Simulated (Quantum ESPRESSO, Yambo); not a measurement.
Two runs on BaS (Fm-3m).

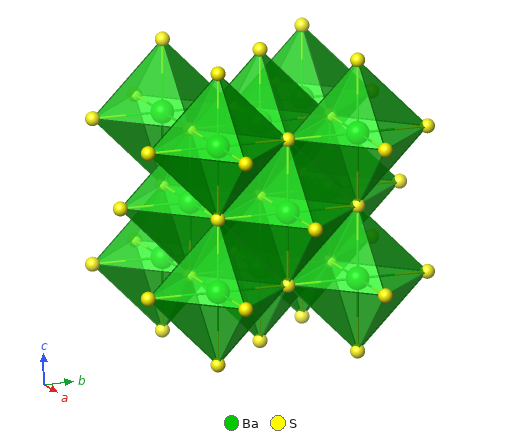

The structure (barium green, sulfur yellow). Some periodic images of atoms are drawn too.

Symmetry: Fm-3m, No. 225, cubic system. Conventional cell: a = 6.388 Å, b = 6.388 Å, c = 6.388 Å, α = 90.00°, β = 90.00°, γ = 90.00°. Nearest to Ba lie 6 S at 3.19 Å. Nearest to S lie 6 Ba at 3.19 Å. Farther neighbours and most contacts between anions are not listed.

```xyz
2
Lattice="0.0000 3.1938 3.1938 3.1937 0.0000 3.1938 3.1937 3.1938 0.0000" Properties=species:S:1:pos:R:3 pbc="T T T"
Ba    0.0000    0.0000    0.0000
S     3.1937    3.1938    3.1938
```

The cell and positions come from the Crystallography Open Database and are kept as given unless a step says otherwise.

The first (Yambo, G0W0 on PBE with spin-orbit coupling, norm-conserving files, 4×4×4 mesh, 310 bands, screening to 163.3 eV, Godby-Needs plasmon pole) moved the gap on the mesh from 2.10 eV to 3.51 eV.

Q: What gap does the second give (Yambo, G0W0 on PBE with spin-orbit coupling, norm-conserving files, 4×4×4 mesh, 310 bands, screening to 163.3 eV, Godby-Needs plasmon pole)?

3.51 eV, that is +0.00 eV from the first. 

Measured cost of this study's runs, whether or not they are used above (PBE, spin-orbit, BaS, 2 atoms, cutoff 40 Ry), on shared hosts:

| program | run | k-mesh | bands | hardware | wall time |
| --- | --- | --- | --- | --- | --- |
| Quantum ESPRESSO's pw.x | SCF | 6×6×6 | – | 4 MPI ranks of Arm Neoverse V2 | 8.2 s |
| Quantum ESPRESSO's pw.x | states at fixed density | 4×4×4 | 310 | 4 MPI ranks of Arm Neoverse V2 | 31 s |

Each time is that of one step. Some steps read the files of earlier runs, which need not all be listed here.

[Paths, hosts, dates, memory and timing lines, banners, echoed tables and standing remarks are left out of the program output.]

[Logs are printed without paths, hosts, clocks, repeated set-up lines and the standing remarks that a program may print on its own settings, such as how far it seeks lower states.]

[Runs of the session that timed out or met a known fault of the program may be left out.]

[Hosts, paths, dates, database ids (printed as entryN), source tags and the programs' standing remarks are cut or masked in the printed files.]

[This study's Quantum ESPRESSO runs used version 7.5.]
